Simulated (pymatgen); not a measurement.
# Powder pattern of CaH₂O₂

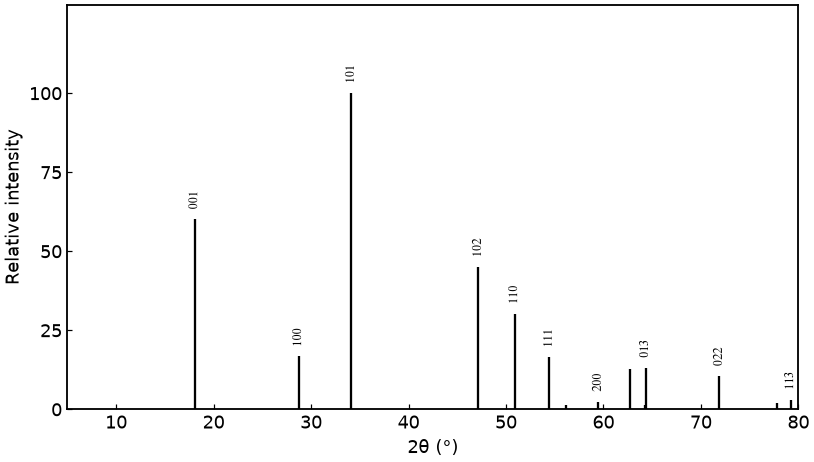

Portlandite (CaH₂O₂), trigonal, space group P3̄m1 (No. 164), a = 3.589 Å and c = 4.911 Å. What is shown is a simulation from the crystal structure: Cu Kα radiation (1.5418 Å), from 5° to 80°, kinematic theory, the atoms at rest. Lines under 1 % of the strongest are left out.

The highest line, (101), stands at 2θ = 34.14° (d = 2.626 Å). The next strongest, (001) at 18.06°, reaches 60 % of it. The first line, (001) at 18.06°, comes from the widest-spaced planes that reflect noticeably, 4.911 Å apart. Four lines reach a fifth of the strongest: (001), (101), (102) and (110).

Run time: 1.5 s on 1 thread of Arm Neoverse V1, shared host (pymatgen, X-ray powder pattern, CaH2O2).
